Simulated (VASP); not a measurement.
# Adsorption of SiH3Cl on the (1 1 1) face of CuI

Does SiH3Cl stick to the (1 1 1) face of CuI, and does it stay whole? The molecule starts over a bridge site, upright. The start is a cell from a database of measured crystal structures.

Program: VASP 6.6.1. Level of theory: LDA; plane waves and PAW (Cu, I), in the first sound run; inputs show where later runs differ. Results are calculated unless marked as measured.

The database entry behind the starting cell differs from later determinations by our own check (about 0.15 % long (mineral sample)), so it need not match the best structure at ambient conditions.

## (1) The structure

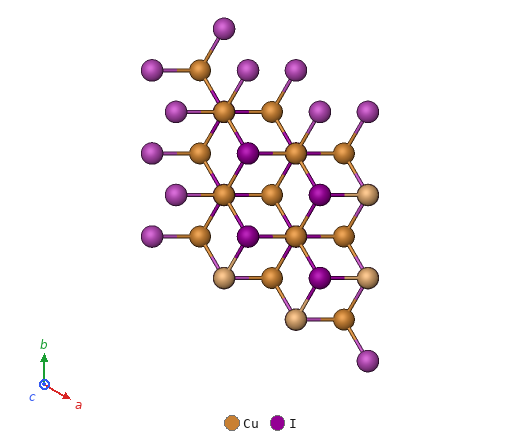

The cell as given, from above (copper orange, iodine purple). Some periodic images of atoms are drawn too.

The cell holds 16 atoms: 8 Cu and 8 I. Its edges and angles: a = 8.574 Å, b = 8.574 Å, c = 24.960 Å, α = 90.0°, β = 90.0°, γ = 120.0°. It derives from CuI. the (1 1 1) slab of CuI, cut from the database cell. Vacuum lies along c.

Coordinates:

```
Cu I
1.0
     8.57438    0.00000    0.00000
    -4.28719    7.42563    0.00000
     0.00000    0.00000   24.95959
Cu I
8 8
Direct
  0.50000 0.00000 0.30770
  0.50000 0.50000 0.30770
  0.00000 0.00000 0.30770
  0.00000 0.50000 0.30770
  0.66667 0.83333 0.44794
  0.66667 0.33333 0.44794
  0.16667 0.83333 0.44794
  0.16667 0.33333 0.44794
  0.16667 0.83333 0.34276
  0.16667 0.33333 0.34276
  0.66667 0.83333 0.34276
  0.66667 0.33333 0.34276
  0.33333 0.66667 0.48300
  0.33333 0.16667 0.48300
  0.83333 0.66667 0.48300
  0.83333 0.16667 0.48300
```

## (2) Surface relaxation

The free atoms relax, while those held by selective dynamics keep their cut positions.

The input, INCAR:

```
SYSTEM = CuI
PREC = Normal
ENCUT = 300
EDIFF = 1E-05
NELM = 120
ISMEAR = 0
SIGMA = 0.05
LREAL = Auto
ALGO = Fast
GGA = CA
NBANDS = 89
LORBIT = 11
LWAVE = .FALSE.
LCHARG = .FALSE.
NCORE = 4
IBRION = 2
NSW = 40
ISIF = 2
EDIFFG = -0.03
POTIM = 0.4
MAXMIX = 40
IDIPOL = 3
LDIPOL = .TRUE.
DIPOL = 0.5 0.5 0.395
```

The input, POSCAR:

```
CuI
1.0
    8.5743768287      0.0000000000      0.0000000000
   -4.2871884143      7.4256281552      0.0000000000
    0.0000000000      0.0000000000     24.9595933526
Cu I
8 8
Selective dynamics
Direct
    0.5000000000      0.0000000000      0.3076973200  F F F
    0.5000000000      0.5000000000      0.3076973200  F F F
    0.0000000000      0.0000000000      0.3076973200  F F F
    0.0000000000      0.5000000000      0.3076973200  F F F
    0.6666666700      0.8333333300      0.4479429800  T T T
    0.6666666700      0.3333333300      0.4479429800  T T T
    0.1666666700      0.8333333300      0.4479429800  T T T
    0.1666666700      0.3333333300      0.4479429800  T T T
    0.1666666700      0.8333333300      0.3427587400  F F F
    0.1666666700      0.3333333300      0.3427587400  F F F
    0.6666666700      0.8333333300      0.3427587400  F F F
    0.6666666700      0.3333333300      0.3427587400  F F F
    0.3333333300      0.6666666700      0.4830044000  T T T
    0.3333333300      0.1666666700      0.4830044000  T T T
    0.8333333300      0.6666666700      0.4830044000  T T T
    0.8333333300      0.1666666700      0.4830044000  T T T
```

The input, KPOINTS:

```
Automatic mesh
0
Gamma
2 2 1
0 0 0
```

PAW data sets: Cu and I (LDA family, release 64).

The run is started by

```sh
mpirun -np 4 vasp_std
```

Output:

```text
[banner, memory and clock lines left out]
running    4 mpi-ranks, on    1 nodes
 distrk:  each k-point on    4 cores,    1 groups
 distr:  one band on    4 cores,    1 groups

 POSCAR found type information on POSCAR CuI
 POSCAR found :  2 types and      16 ions
 LDA part: xc-table for (Slater(with rela. corr.)+CA(PZ))
 , standard interpolation
 POSCAR, INCAR and KPOINTS ok, starting setup
 FFT: planning ... GRIDC
 FFT: planning ... GRID_SOFT
 FFT: planning ... GRID
 WAVECAR not read
 entering main loop
       N       E                     dE             d eps       ncg     rms          rms(c)
DAV:   1     0.100529020103E+04    0.10053E+04   -0.35561E+04   356   0.825E+02
DAV:   2     0.897294773663E+02   -0.91556E+03   -0.85388E+03   400   0.274E+02
DAV:   3    -0.445180765782E+02   -0.13425E+03   -0.13178E+03   488   0.116E+02
DAV:   4    -0.536744566106E+02   -0.91564E+01   -0.91096E+01   536   0.379E+01
DAV:   5    -0.538742540618E+02   -0.19980E+00   -0.19966E+00   544   0.573E+00    0.140E+01
RMM:   6    -0.519868713582E+02    0.18874E+01   -0.28029E+01   363   0.377E+01    0.834E+00
RMM:   7    -0.513355596011E+02    0.65131E+00   -0.65192E+00   367   0.203E+01    0.490E+00
RMM:   8    -0.514443629658E+02   -0.10880E+00   -0.21966E+00   449   0.409E+00    0.151E+00
RMM:   9    -0.513962158477E+02    0.48147E-01   -0.27685E-01   369   0.336E+00    0.682E-01
RMM:  10    -0.514023435556E+02   -0.61277E-02   -0.16379E-01   429   0.160E+00    0.329E-01
RMM:  11    -0.513986427687E+02    0.37008E-02   -0.25551E-02   414   0.527E-01    0.256E-01
RMM:  12    -0.513983979849E+02    0.24478E-03   -0.38642E-03   434   0.259E-01    0.218E-01
RMM:  13    -0.513990415194E+02   -0.64353E-03   -0.13293E-03   407   0.153E-01    0.102E-01
RMM:  14    -0.513989505352E+02    0.90984E-04   -0.13912E-03   373   0.215E-01    0.302E-02
RMM:  15    -0.513996092875E+02   -0.65875E-03   -0.14687E-03   398   0.819E-02    0.423E-02
RMM:  16    -0.513999390169E+02   -0.32973E-03   -0.25938E-04   367   0.691E-02    0.280E-02
RMM:  17    -0.514001949464E+02   -0.25593E-03   -0.12355E-04   328   0.303E-02    0.264E-02
RMM:  18    -0.514003198413E+02   -0.12489E-03   -0.77943E-05   315   0.451E-02    0.194E-02
RMM:  19    -0.514003796060E+02   -0.59765E-04   -0.35735E-05   244   0.229E-02    0.107E-02
RMM:  20    -0.514004677512E+02   -0.88145E-04   -0.24745E-05   225   0.216E-02    0.149E-02
RMM:  21    -0.514004705921E+02   -0.28409E-05   -0.63058E-06   212   0.197E-02
   1 F= -.51400471E+02 E0= -.51400471E+02  d E =-.514005E+02
 curvature:   0.00 expect dE= 0.000E+00 dE for cont linesearch  0.000E+00
 trial: gam= 0.00000 g(F)=  0.712E-01 g(S)=  0.000E+00 ort = 0.000E+00 (trialstep = 0.100E+01)
 search vector abs. value=  0.712E-01
 bond charge predicted
       N       E                     dE             d eps       ncg     rms          rms(c)
DAV:   1    -0.514514337810E+02   -0.50966E-01   -0.58609E+00   392   0.664E+00    0.701E-01
RMM:   2    -0.514682359735E+02   -0.16802E-01   -0.18857E-01   389   0.206E+00    0.111E+00
RMM:   3    -0.514662274957E+02    0.20085E-02   -0.46935E-02   391   0.114E+00    0.257E-01
RMM:   4    -0.514662598742E+02   -0.32379E-04   -0.17179E-02   443   0.587E-01    0.243E-01
RMM:   5    -0.514667246663E+02   -0.46479E-03   -0.25171E-03   386   0.218E-01    0.184E-01
RMM:   6    -0.514675321874E+02   -0.80752E-03   -0.67469E-04   403   0.990E-02    0.100E-01
RMM:   7    -0.514676670892E+02   -0.13490E-03   -0.45059E-04   428   0.677E-02    0.648E-02
RMM:   8    -0.514676338351E+02    0.33254E-04   -0.17024E-04   355   0.409E-02    0.499E-02
RMM:   9    -0.514676578655E+02   -0.24030E-04   -0.18845E-04   362   0.545E-02    0.328E-02
RMM:  10    -0.514676829697E+02   -0.25104E-04   -0.44577E-05   286   0.339E-02    0.189E-02
RMM:  11    -0.514677300318E+02   -0.47062E-04   -0.42153E-05   262   0.218E-02    0.195E-02
RMM:  12    -0.514677377082E+02   -0.76764E-05   -0.59040E-06   212   0.181E-02
   2 F= -.51467738E+02 E0= -.51467738E+02  d E =-.672671E-01
[... from here on, the cycles between the ionic steps are left out ...]
   3 F= -.51628615E+02 E0= -.51628615E+02  d E =-.228144E+00
   4 F= -.51698026E+02 E0= -.51698026E+02  d E =-.297556E+00
   5 F= -.51706345E+02 E0= -.51706345E+02  d E =-.305874E+00
   6 F= -.51706701E+02 E0= -.51706701E+02  d E =-.306230E+00
   7 F= -.51705531E+02 E0= -.51705531E+02  d E =-.305060E+00
   8 F= -.51706953E+02 E0= -.51706953E+02  d E =-.306482E+00
   9 F= -.51709741E+02 E0= -.51709741E+02  d E =-.278777E-02
  10 F= -.51715208E+02 E0= -.51715208E+02  d E =-.825480E-02
  11 F= -.51718899E+02 E0= -.51718899E+02  d E =-.119458E-01
  12 F= -.51717782E+02 E0= -.51717782E+02  d E =-.108296E-01
  13 F= -.51718771E+02 E0= -.51718771E+02  d E =-.118179E-01
  14 F= -.51720570E+02 E0= -.51720570E+02  d E =-.179937E-02
  15 F= -.51720560E+02 E0= -.51720560E+02  d E =-.178878E-02
  16 F= -.51721406E+02 E0= -.51721406E+02  d E =-.845976E-03
 ZBRENT: can't locate minimum, use default step
 trial-energy change:   -0.000846  1 .order   -0.000881   -0.000915   -0.000847
 step:  17.3894(harm= 58.8013)  dis= 0.02204  next Energy=   -51.726747 (dE=-0.619E-02)
 bond charge predicted
       N       E                     dE             d eps       ncg     rms          rms(c)
DAV:   1    -0.517148135796E+02    0.65903E-02   -0.35398E+00   356   0.524E+00    0.423E-01
RMM:   2    -0.517223903576E+02   -0.75768E-02   -0.78416E-02   392   0.136E+00    0.137E-01
RMM:   3    -0.517244169778E+02   -0.20266E-02   -0.21960E-02   471   0.523E-01    0.374E-02
RMM:   4    -0.517245267944E+02   -0.10982E-03   -0.13531E-03   434   0.121E-01    0.275E-02
RMM:   5    -0.517245437171E+02   -0.16923E-04   -0.83522E-05   295   0.376E-02    0.279E-02
RMM:   6    -0.517245458427E+02   -0.21256E-05   -0.20248E-05   230   0.294E-02
  17 F= -.51724546E+02 E0= -.51724546E+02  d E =-.398629E-02
 curvature: -13.84 expect dE=-0.248E-02 dE for cont linesearch -0.383E-03
 trial: gam= 0.29692 g(F)=  0.179E-03 g(S)=  0.000E+00 ort = 0.806E-04 (trialstep = 0.659E+01)
 search vector abs. value=  0.248E-03
 reached required accuracy - stopping structural energy minimisation
```

It took 2.7 min on 4 MPI ranks of AMD EPYC 7R43, shared host; peak memory 0.68 GiB.

Lines that name or quote the potential files are left out of all logs, and their timing lines are given in words.

OUTCAR, selected parts (step 2):

```text
ion  position               nearest neighbor table
   1  0.500  0.000  0.308-  12 2.63   9 2.63  11 2.63
   2  0.500  0.500  0.308-  11 2.63  10 2.63  12 2.63
   3  0.000  0.000  0.308-  10 2.63  11 2.63   9 2.63
   4  0.000  0.500  0.308-   9 2.63  12 2.63  10 2.63
   5  0.667  0.833  0.448-  11 2.63  15 2.63  16 2.63  13 2.63
   6  0.667  0.333  0.448-  12 2.63  16 2.63  15 2.63  14 2.63
   7  0.167  0.833  0.448-   9 2.63  13 2.63  14 2.63  15 2.63
   8  0.167  0.333  0.448-  10 2.63  14 2.63  13 2.63  16 2.63
   9  0.167  0.833  0.343-   7 2.63   4 2.63   1 2.63   3 2.63
  10  0.167  0.333  0.343-   8 2.63   3 2.63   2 2.63   4 2.63
  11  0.667  0.833  0.343-   5 2.63   2 2.63   3 2.63   1 2.63
  12  0.667  0.333  0.343-   6 2.63   1 2.63   4 2.63   2 2.63
  13  0.333  0.667  0.483-   7 2.63   8 2.63   5 2.63
  14  0.333  0.167  0.483-   8 2.63   7 2.63   6 2.63
  15  0.833  0.667  0.483-   5 2.63   6 2.63   7 2.63
  16  0.833  0.167  0.483-   6 2.63   5 2.63   8 2.63

  LATTYP: Found a hexagonal cell.
 ALAT       =     8.5743768287
 C/A-ratio  =     2.9109512972

 Subroutine GETGRP returns: Found  6 space group operations
 (whereof  6 operations were pure point group operations)

The static configuration has the point symmetry C_3v.

 Found      2 irreducible k-points:

   k-points           NKPTS =      2   k-points in BZ     NKDIM =      2   number of bands    NBANDS=     89

   dimension x,y,z NGX =    36 NGY =   36 NGZ =  108
   dimension x,y,z NGXF=    72 NGYF=   72 NGZF=  216

   ENCUT  =  300.0 eV  22.05 Ry    4.70 a.u.  12.11 12.11 35.25*2*pi/ulx,y,z

   NELECT =     144.0000    total number of electrons

 k-points in reciprocal lattice and weights: Automatic mesh
   0.00000000  0.00000000  0.00000000       0.250
   0.50000000  0.00000000  0.00000000       0.750

 dipolmoment           0.000000      0.000000      0.535972 electrons x Angstroem

 average (electrostatic) potential at core
       1 -73.5559       2 -73.5559       3 -73.5559       4 -73.5559       5 -73.1425
       6 -73.1425       7 -73.1425       8 -73.1425       9 -99.8469      10 -99.8469
      11 -99.8469      12 -99.8469      13 -98.7438      14 -98.7438      15 -98.7438
      16 -98.7438

 E-fermi :  -1.7912

 k-point     1 :       0.0000    0.0000    0.0000
  band No.  band energies     occupation
    ...
     68      -3.0844      2.00000
     69      -2.9534      2.00000
     70      -2.9532      2.00000
     71      -2.0816      2.00000
     72      -2.0815      2.00000
     73      -1.2809      0.00000
     74      -0.5930      0.00000
     75      -0.5930      0.00000
     76      -0.5930      0.00000
     77      -0.0535      0.00000
    ...

 k-point     2 :       0.5000    0.0000    0.0000
  band No.  band energies     occupation
    ...
     68      -3.0435      2.00000
     69      -3.0123      2.00000
     70      -3.0123      2.00000
     71      -2.6874      2.00000
     72      -2.6874      2.00000
     73      -0.6994      0.00000
     74      -0.6994      0.00000
     75      -0.3779      0.00000
     76      -0.3779      0.00000
     77       0.8975      0.00000
    ...

  Total      -13.7858920    -13.7858920     -5.9928969     -0.0000000      0.0000000      0.0000000
  in kB      -13.8986361    -13.8986361     -6.0419082     -0.0000000      0.0000000      0.0000000
  external PRESSURE =     -11.2797268 kB  Pullay stress =       0.0000000 kB

  energy-cutoff  :      300.00
  volume of cell :     1589.18
      direct lattice vectors                 reciprocal lattice vectors
     8.574376829  0.000000000  0.000000000     0.116626551  0.067334371  0.000000000
    -4.287188414  7.425628155  0.000000000     0.000000000  0.134668742  0.000000000
     0.000000000  0.000000000 24.959593353     0.000000000  0.000000000  0.040064755

 POSITION                                       TOTAL-FORCE (eV/Angst)
 -----------------------------------------------------------------------------------
      4.28719      0.00000      7.68000        -0.000000      0.000000      1.061029
      2.14359      3.71281      7.68000        -0.000000      0.000000      1.061029
      0.00000      0.00000      7.68000        -0.000000      0.000000      1.061029
     -2.14359      3.71281      7.68000        -0.000000      0.000000      1.061029
      2.14359      6.18802     11.21860        -0.000000     -0.000000     -0.019148
      4.28719      2.47521     11.21860        -0.000000      0.000000     -0.019148
     -2.14359      6.18802     11.21860        -0.000000     -0.000000     -0.019148
      0.00000      2.47521     11.21860        -0.000000      0.000000     -0.019148
     -2.14359      6.18802      8.55512         0.000000     -0.000000     -1.070065
      0.00000      2.47521      8.55512         0.000000      0.000000     -1.070065
      2.14359      6.18802      8.55512         0.000000     -0.000000     -1.070065
      4.28719      2.47521      8.55512        -0.000000      0.000000     -1.070065
     -0.00000      4.95042     11.82487        -0.000000     -0.000000      0.028183
      2.14359      1.23760     11.82487         0.000000     -0.000000      0.028183
      4.28719      4.95042     11.82487        -0.000000      0.000000      0.028183
      6.43078      1.23760     11.82487        -0.000000     -0.000000      0.028183
 -----------------------------------------------------------------------------------
    total drift:                               -0.000565     -0.000903      0.200751

  FREE ENERGIE OF THE ION-ELECTRON SYSTEM (eV)
  ---------------------------------------------------
  free  energy   TOTEN  =       -51.7245458427 eV

  energy  without entropy=      -51.7245458427  energy(sigma->0) =      -51.72454584

 reached required accuracy - stopping structural energy minimisation

 vacuum level on the upper side and lower side of the slab         3.138         1.609

 total charge
# of ion       s       p       d       tot
------------------------------------------
    1        0.329   0.200   9.354   9.882
    2        0.329   0.200   9.354   9.882
    3        0.329   0.200   9.354   9.882
    4        0.329   0.200   9.354   9.882
    5        0.358   0.298   9.321   9.978
    6        0.358   0.298   9.321   9.978
    7        0.358   0.298   9.321   9.978
    8        0.358   0.298   9.321   9.978
    9        1.507   2.721   0.052   4.280
   10        1.507   2.721   0.052   4.280
   11        1.507   2.721   0.052   4.280
   12        1.507   2.721   0.052   4.280
   13        1.495   2.782   0.044   4.321
   14        1.495   2.782   0.044   4.321
   15        1.495   2.782   0.044   4.321
   16        1.495   2.782   0.044   4.321
--------------------------------------------------
tot         14.755  24.005  75.083 113.843
```

CONTCAR:

```
CuI
   1.00000000000000
     8.5743768287000002    0.0000000000000000    0.0000000000000000
    -4.2871884143000001    7.4256281552000001    0.0000000000000000
     0.0000000000000000    0.0000000000000000   24.9595933525999989
  Cu              I
     8     8
Selective dynamics
Direct
     0.5000000000000000    0.0000000000000000    0.3076973200000026   F   F   F
     0.5000000000000000    0.5000000000000000    0.3076973200000026   F   F   F
     0.0000000000000000    0.0000000000000000    0.3076973200000026   F   F   F
     0.0000000000000000    0.5000000000000000    0.3076973200000026   F   F   F
     0.6666666699999979    0.8333333300000021    0.4494704706221500   T   T   T
     0.6666666699999979    0.3333333300000021    0.4494704706221500   T   T   T
     0.1666666699999979    0.8333333300000021    0.4494704706221500   T   T   T
     0.1666666699999979    0.3333333300000021    0.4494704706221500   T   T   T
     0.1666666699999979    0.8333333300000021    0.3427587400000007   F   F   F
     0.1666666699999979    0.3333333300000021    0.3427587400000007   F   F   F
     0.6666666699999979    0.8333333300000021    0.3427587400000007   F   F   F
     0.6666666699999979    0.3333333300000021    0.3427587400000007   F   F   F
     0.3333333300000021    0.6666666699999979    0.4737604746653338   T   T   T
     0.3333333300000021    0.1666666699999979    0.4737604746653338   T   T   T
     0.8333333300000021    0.6666666699999979    0.4737604746653338   T   T   T
     0.8333333300000021    0.1666666699999979    0.4737604746653338   T   T   T
```

The gap is read on the k-mesh alone, so it is an upper bound where the band edges lie off the mesh. The run keeps the 6 symmetry operations of its start, so it cannot find a distortion of lower symmetry.

Relaxation path:

```
step  energy less that of the first step (eV)  largest force (eV/Å)
   1                                   0.0000                0.5806
   2                                  -0.0673                0.5317
   3                                  -0.2281                0.3535
   4                                  -0.2976                0.1437
   5                                  -0.3059                0.0634
   6                                  -0.3062                0.0661
   7                                  -0.3051                0.1043
   8                                  -0.3065                0.0739
   9                                  -0.3093                0.0675
  10                                  -0.3147                0.0714
  11                                  -0.3184                0.0561
  12                                  -0.3173                0.0463
  13                                  -0.3183                0.0727
  14                                  -0.3201                0.0387
  15                                  -0.3201                0.0346
  16                                  -0.3209                0.0412
  17                                  -0.3241                0.0282
```

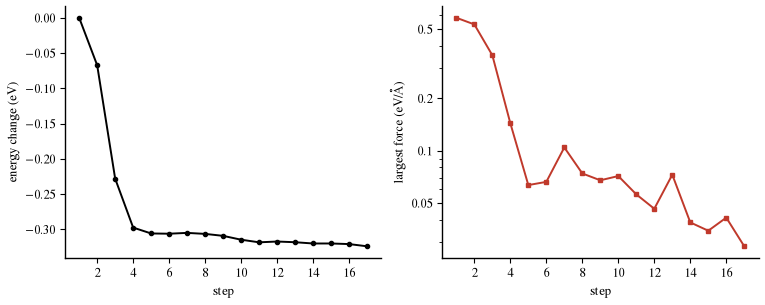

Energy and largest force along the relaxation.

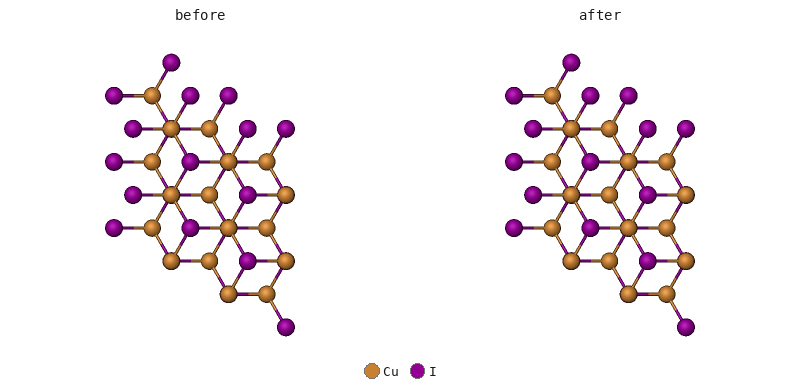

Before and after, at one scale.

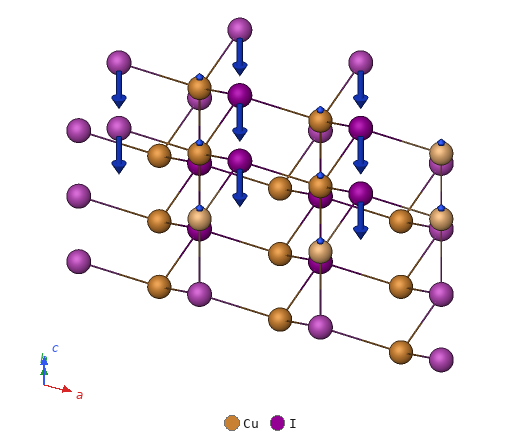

Displacements in the relaxation, exaggerated; the longest in the cell stands for 0.23 Å. Some periodic images of atoms are drawn too.

The atoms that moved most (Å):

```
atom     dx     dy      dz  length
 I13  0.000  0.000  -0.231   0.231
 I14  0.000  0.000  -0.231   0.231
 I15  0.000  0.000  -0.231   0.231
 I16  0.000  0.000  -0.231   0.231
 Cu8  0.000  0.000   0.038   0.038
 Cu7  0.000  0.000   0.038   0.038
 Cu6  0.000  0.000   0.038   0.038
 Cu5  0.000  0.000   0.038   0.038
```

Final coordinates:

```cif
data_structure
_symmetry_space_group_name_H-M 'P 1'
_symmetry_Int_Tables_number 1
_cell_length_a 8.5744
_cell_length_b 8.5744
_cell_length_c 24.9596
_cell_angle_alpha 90.000
_cell_angle_beta 90.000
_cell_angle_gamma 120.000
_cell_volume 1589.18
loop_
_atom_site_label
_atom_site_type_symbol
_atom_site_fract_x
_atom_site_fract_y
_atom_site_fract_z
_atom_site_occupancy
Cu1 Cu 0.50000 0.00000 0.30770 1
Cu2 Cu 0.50000 0.50000 0.30770 1
Cu3 Cu 0.00000 0.00000 0.30770 1
Cu4 Cu 0.00000 0.50000 0.30770 1
Cu5 Cu 0.66667 0.83333 0.44947 1
Cu6 Cu 0.66667 0.33333 0.44947 1
Cu7 Cu 0.16667 0.83333 0.44947 1
Cu8 Cu 0.16667 0.33333 0.44947 1
I9 I 0.16667 0.83333 0.34276 1
I10 I 0.16667 0.33333 0.34276 1
I11 I 0.66667 0.83333 0.34276 1
I12 I 0.66667 0.33333 0.34276 1
I13 I 0.33333 0.66667 0.47376 1
I14 I 0.33333 0.16667 0.47376 1
I15 I 0.83333 0.66667 0.47376 1
I16 I 0.83333 0.16667 0.47376 1
```

A gap read on the k-mesh alone can miss the band edges.

Numbers from this step:

```
electronic cycles              : 147
electrons                      : 144
free energy (TOTEN)            : -51.7245 eV
Fermi energy                   : -1.791 eV
metallic                       : no
dipole moment                  : 0, 0, 0.5360 e·Å
gap on the k-mesh              : 0.8006 eV
least direct gap on the k-mesh : 0.8006 eV
```

The run ended after 17 ionic steps, 0.324 eV below its first step, once the forces on the free atoms met EDIFFG = -0.03.

VASP counts the dipole in electrons times Å, so a positive number points the physical dipole along −c.

[end of part 1 of 7]

[Lines on the potential files, build, host, timing and source positions are cut from VASP's logs without a mark.]

[Logs are printed without paths, hosts, clocks, repeated set-up lines and the standing remarks that a program may print on its own settings, such as how far it seeks lower states.]

[Hosts, paths, dates, database ids (printed as entryN), source tags and the programs' standing remarks are cut or masked in the printed files.]

[Runs that stopped without an error message from VASP are left out.]

[In band tables of VASP the shares of atoms and orbitals are scaled to a sum of 1 inside the atoms' spheres.]
